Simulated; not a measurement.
This input was run:

```
crystal:
  lattice:
    - [3.4237932593, 0.0, 0.0]
    - [0.0, 6.4098885789, 0.0]
    - [0.0, 0.0, 26.8537911297]
  atoms:
    - { symbol: Al, position: [0.75, 0.3287112974, 0.2901256783] }
    - { symbol: Au, position: [0.25, 0.0275668388, 0.3058508252] }
    - { symbol: Au, position: [0.25, 0.5703143164, 0.3337562071] }
    - { symbol: Al, position: [0.75, 0.8639180213, 0.3666179022] }
    - { symbol: Al, position: [0.25, 0.2417336343, 0.3929045894] }
    - { symbol: Au, position: [0.75, 0.5390380614, 0.4281917191] }
    - { symbol: Au, position: [0.75, 0.0609845595, 0.4535500704] }
    - { symbol: Al, position: [0.25, 0.7506775505, 0.4817731164] }
    - { symbol: Al, position: [0.75, 0.3810421886, 0.5182268993] }
    - { symbol: Au, position: [0.25, 0.0707351308, 0.5464499353] }
    - { symbol: Au, position: [0.25, 0.5926816466, 0.5718082882] }
    - { symbol: Al, position: [0.75, 0.8899860326, 0.6070954134] }
    - { symbol: Al, position: [0.25, 0.2678016686, 0.6333820991] }
    - { symbol: Au, position: [0.75, 0.5614054114, 0.6662437671] }
    - { symbol: Au, position: [0.75, 0.1041529266, 0.6941491748] }
    - { symbol: Al, position: [0.25, 0.8030083114, 0.7098743144] }
basis:
  ecutwfc: 420
kpoints:
  mp_grid: { grid: [10, 6, 1] }
  band_path:
    path: [[0.5, 0, 0], [0, 0, 0], [0, 0.5, 0], [0.5, 0.5, 0], [0, 0, 0]]
    npoints: 12
hamiltonian:
  xc: pbe
scf:
  occupations: { method: gaussian, width: 0.1 }
  n_extra_bands: 76
output:
  forces: true
  stress: true
  eigenvalues: true
  populations: true
  fatbands: true
magnetization:
  noncollinear: true
  spin_orbit: true
efield:
  axis: 3
  dipole_correction: true
  ramp_width: 0.04
```

Launched with:
```bash
dft run input.yaml --threads 4 --pin off --max-ram 7168MiB --backend cpu --events-out ev --progress --plain --runs-dir out
```

What does the potential across the slab give for the work function?

The work function is 4.32 eV, the same on both faces. The two vacuum levels agree, so the slab has no net dipole along its normal. The outermost atoms are 11.3 Å apart, which leaves 15.6 Å of vacuum in a cell 26.9 Å high.

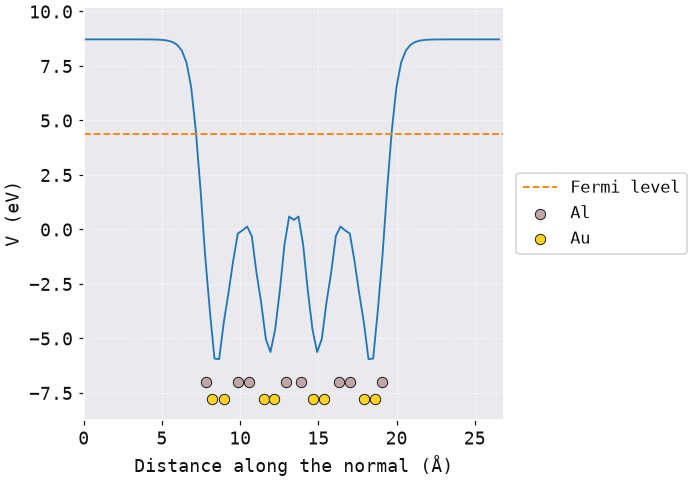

Plane-averaged electrostatic potential energy of an electron across the slab; circles at the bottom mark the heights of the atoms.

Timing: the PBE single point with spin-orbit coupling behind this (16 atoms in its input) took 15 min on 4 threads of Intel Xeon 6975P-C (Granite Rapids), with a peak memory of 6.5 GiB. The host was shared, and the program was a development build.
